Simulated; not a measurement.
# Electron bands of Nb₃Sn

Nb₃Sn (space group Pm3̄n, No. 223); a = 5.282 Å. The bands below were calculated with the r²SCAN functional (a plane-wave cutoff of 500 eV and 6 × 6 × 6 k-points). Zero is the Fermi level.

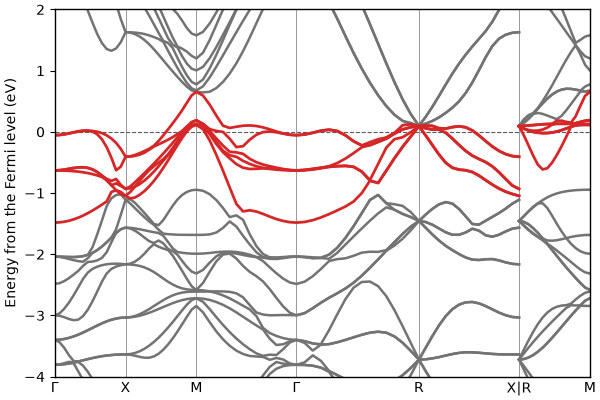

Six bands cross the Fermi level on these lines, so there is no gap. The lowest of them runs from −1.48 eV at Γ to 0.11 eV at M. Another, higher up, runs from −1.05 eV at X to 0.11 eV at M. The run leaves out spin–orbit coupling, which for Sn splits and shifts bands noticeably.

The run (SCF, bands and DOS, r2SCAN, Nb3Sn, 8 atoms, k-mesh 6×6×6, cutoff 500 eV, dense mesh 10×10×10) took 34 s on 4 threads of Arm Neoverse V2, shared host.
